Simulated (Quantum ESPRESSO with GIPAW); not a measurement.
# Chemical-shift anisotropy of ¹⁹F in InF₃

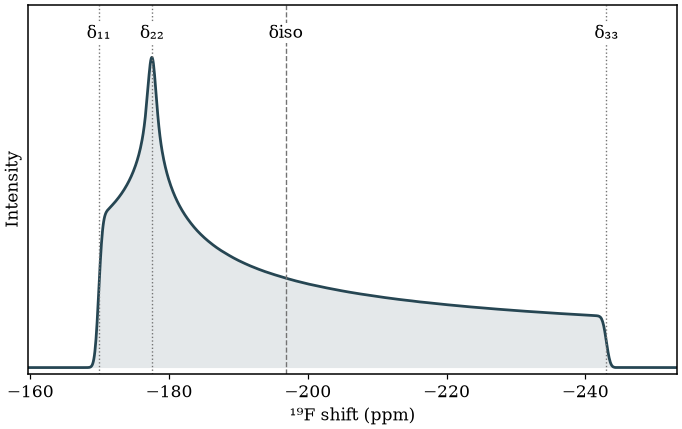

InF₃ (space group R3̄c, No. 167). Shieldings were computed by the GIPAW method with PBEsol in Quantum ESPRESSO, after atoms and cell had been relaxed. A straight line, fitted to 13 measured shifts of other solids with a scatter of 6.7 ppm, turns shielding into shift; the zero is CFCl₃. The plot shows what the F site would give in a powder that doesn't spin, from the shielding tensor alone; couplings to other nuclei are left out, and 1.0 ppm of broadening is added. The tensor is scaled by the slope of the line, as the shift is.

Each F atom has two In at 2.08 Å. The pattern's two ends give δ₁₁ = −169.9 ppm and δ₃₃ = −243.0 ppm, its peak δ₂₂ = −177.5 ppm. The span is 73.1 ppm; the mean of the three, −196.8 ppm, is where the line stands under fast magic-angle spinning. Spin–orbit coupling, which In would call for, is left out.

Wall times in the study that this comes from, which may hold more runs than are used here (PBEsol, InF3, 8 atoms, k-mesh 3×3×3, cutoff 55 Ry), all on 4 MPI ranks of Arm Neoverse V2, shared host:

| program | run | wall time |
| --- | --- | --- |
| Quantum ESPRESSO's pw.x | SCF | 17 s |
| Quantum ESPRESSO's gipaw.x | NMR shieldings | 3.6 min |

Each time is that of one step. Some steps read the files of earlier runs, which need not all be listed here.

[This study's Quantum ESPRESSO runs used a patched development version (8.0dev).]
